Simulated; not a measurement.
# Where S_O puts its levels in the gap of SiO2 (P3_121), part 2 of 2

Wanted: the transition levels of a substitutional impurity in SiO2 (P3_121), from a cell of 72 host atoms with 1 O taken out and 1 S put in.

Place-levels on r2SCAN runs: charge-transition levels and formation energies with image-charge correction and potential alignment at the atomic sites; PAW set soft_1.

So far: Set-up; The runs of each charge state; Placing the levels, r2SCAN.

## Step 3: Placing the levels, r2SCAN (continued)

Levels between the charges placed, in eV above the valence top:

```
        gap (eV)  (+1/0)  (0/−1)
r2SCAN      6.60    0.85    6.65
```

Corrections by state:

```
charge  moment (μB)  image terms and alignment (eV)  band filling (eV)                               ε used  over the lowest of its charge, as the program ranks them, band filling apart (eV)
    +1          1.0                           0.554                  -  principal values (4.64, 4.64, 4.86)                                                                              0.000
     0          0.0                           0.000                  -                                    -                                                                              0.000
    −1          1.0                           0.132             -0.846  principal values (4.64, 4.64, 4.86)                                                                              0.000
```

The charged structures listed were also run neutral, and place-levels reads from each pair, by the potential or the spins, how wide the charge is by which they differ; that can be the carrier of either run.

```
charge  rms radius (Å)  spread where it is widest against the cell (Å)  wide from (Å)  reading
    +1             1.3                                            0.88           1.48   narrow
    −1             6.3                                            3.56           1.48     wide
```

The neutral runs of these pairs need not share the spin of the lowest neutral state, and very wide values only mean spread over the cell.

From the program's caveats on the states, each cut to its opening words:

- charge +1 (1 μB): its displacements don't fall off away from the defect: farther atoms stand 0.083 Å off the host's places
- charge +1 (1 μB), −1 (1 μB): flagged: stability check not made
- charge 0: its displacements don't fall off away from the defect: farther atoms stand 0.047 Å off the host's places
- charge −1 (1 μB): it parts from the run at its places by a charge that spreads by about 3.6 Å along one vector (1.5 Å or more is wide), by its potential at epsilon [2.49, 2.49, [...]
- charge −1 (1 μB): a band-filling correction moves a carrier to the host's band edge, which changes its energy by -0.846 eV
- charge −1 (1 μB): its alignment with the host at atomic sites is doubtful: the mean over the far sites moves by -0.0678 eV from their farther parts to their nearer, more than [...]
- charge −1 (1 μB): its displacements don't fall off away from the defect: farther atoms stand 0.05 Å off the host's places
- charge −1 (1 μB): its moments are held at its close (magnetization.spin_locking), by a field of 0.193 eV a Bohr magneton, and its energy and levels are of the state that this [...]

The host's formation energy from the elements is -3.018 eV per atom; it sets how far the chemical potentials can move.

Limit set by the element alone; other compounds of these elements are not counted. Chemical potentials from the elements' reference states: O 0.00 eV, Si -9.06 eV, S 0.00 eV. Formation energy by charge state (O-rich; gap 6.60 eV):

```
charge  at valence top (eV)  at conduction bottom (eV)  correction included (eV)
    +1                 3.44                      10.04                      0.55
     0                 4.29                       4.29                      0.00
    −1                10.94                       4.34                     -0.71
```

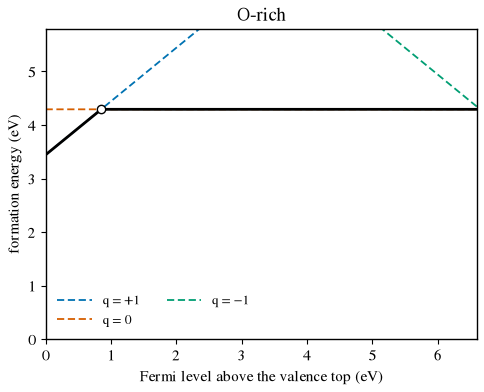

Formation energy against Fermi level; the thick line follows the lowest charge state and circles mark the transition levels.

Limit set by the element alone; other compounds of these elements are not counted. Chemical potentials from the elements' reference states: Si 0.00 eV, O -4.53 eV, S 0.00 eV. Formation energies (Si-rich), with the Fermi level at the valence top and at the conduction bottom (gap 6.60 eV):

```
charge  at valence top (eV)  at conduction bottom (eV)  correction included (eV)
    +1                -1.08                       5.52                      0.55
     0                -0.23                      -0.23                      0.00
    −1                 6.42                      -0.19                     -0.71
```

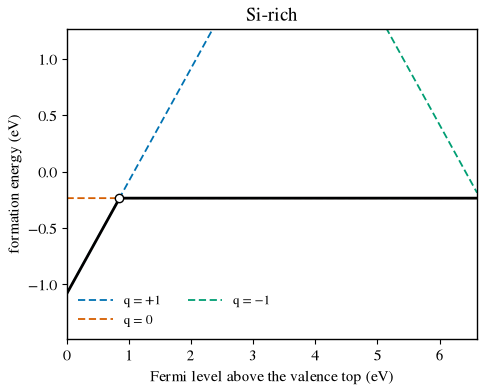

Formation energy against Fermi level; the thick line follows the lowest charge state and circles mark the transition levels.

The charge transition levels (eV, zero at the valence-band top of the host):

```
     conduction bottom  valence top
S_O               6.60         0.00
```

```
      level  energy (eV)
S_O  (+1/0)         0.85
S_O  (0/−1)         6.65
```

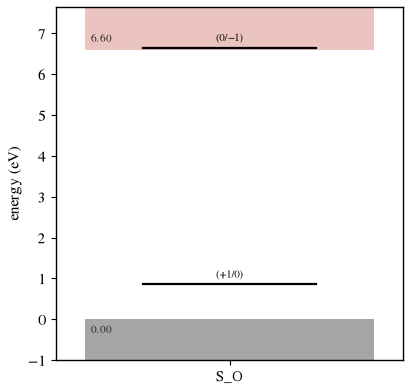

Charge transition levels. Shaded: valence and conduction bands.

## Step 4: Effect of the sampling

The relaxations' own energies give the levels at their sampling, for comparison.

levels.relax_mesh.yaml reads:

```yaml
host:
  run: host.relax.run
states: [qm1_M1.relax.run, q0.relax.run, qp1_M1.relax.run]
chemical_potentials:
  O:
    energy: -565.989614
    dataset: <sha256 of the dataset>
  S:
    energy: -905.804739
    dataset: "<sha256 of the dataset>"
```

Launch:

```sh
> dft place-levels levels.relax_mesh.yaml -- --threads 4 --pin off --max-ram 7536MiB
```

The program printed:

```text
(+1/0) 0.850 eV above the valence edge, 5.752 eV under the conduction edge
[...]
formation energy of charge +1: +3.444 eV with the Fermi level at the valence edge
formation energy of charge 0: +4.293 eV with the Fermi level at the valence edge
formation energy of charge -1: +10.942 eV with the Fermi level at the valence edge
  edges by r2scan, gap 6.602 eV; the host is sampled to repeats of 14.64 Å
[... the lines on each state left out ...]
```

Elapsed: 0.1 s, on 4 threads of Arm Neoverse V2, shared host.

Levels between neighbouring charges, in eV above the valence top:

```
                        gap (eV)  (+1/0)  (0/−1)
one point at (¼, ¼, ¼)      6.60    0.85    6.65
  a 2×2×2 shifted mesh      6.60    0.85    6.65
```

Going from one point at (¼, ¼, ¼) to a 2×2×2 shifted mesh moves the levels that carry no band-filling term by up to 0.00 eV and formation energies against the elements by up to 0.00 eV; band-filling terms, which differ between samplings, are in these energies.

## Step 5: What came out

```json
{
 "gap of the host": "6.60 eV (r2SCAN)",
 "level (plus 1/0)": "0.85 eV above the valence top",
 "level (0/minus 1)": "6.65 eV above the valence top, past the conduction bottom (7.50 eV above the valence top without the band-filling term)",
 "lowest of the charges placed, just above the valence top (0.02 eV)": "+1",
 "lowest of the charges placed, just below the conduction bottom (0.02 eV)": "0",
 "lowest formation energy at mid-gap of the charges run, O-rich": "4.29 eV",
 "lowest formation energy at mid-gap of the charges run, Si-rich": "-0.23 eV"
}
```

What this shows: Of the charges placed (−1, 0 and +1), the lowest changes at 0.85 eV (+1/0) above the valence top, in a gap of 6.60 eV. Charges above +1 were not placed, so these runs say nothing of levels that involve them. States placed: +1 at 1 μB; 0 at 0 μB; −1 at 1 μB. Other spin states or structures, where not listed, weren't placed. The program finds carriers beyond a band edge of the host and adds a band-filling term at charge −1 (-0.85 eV); steps to such a charge show no bound level, and a defect level inside a band would be read the same way. S is taken at its element; compounds, which aren't counted here, bound the chemical potentials and would shift these formation energies. The lowest formation energy (Si-rich) is negative across the gap, so the defect would form by itself: these chemical potentials lie beyond what competing compounds allow, or the host is unstable against it. Going from one point at (¼, ¼, ¼) to a 2×2×2 shifted mesh moves the levels that carry no band-filling term by up to 0.00 eV and formation energies against the elements by up to 0.00 eV; band-filling terms, which differ between samplings, are in these energies. The program doubts the alignment of potentials for at least one state, a sign that the cell is small. Limits: r2SCAN makes the gap too small and tends to spread out bound carriers; where a gas molecule sets a chemical potential or the host's formation energy, its binding is uncorrected.

[Logs are printed without paths, hosts, clocks, repeated set-up lines and the standing remarks that a program may print on its own settings, such as how far it seeks lower states.]

[Hosts, paths, dates, database ids (printed as entryN), source tags and the programs' standing remarks are cut or masked in the printed files.]

[Where a table of states has a column of steps, it counts the stored structures, which are thinned; the runs took as many ionic steps or more.]

[A defect's name tells the site on which it was built; relaxed atoms can leave that site.]

[For some hosts the program warned that the k-mesh of the response run may be too coarse for force constants and the static dielectric constant; such warnings are not shown here.]
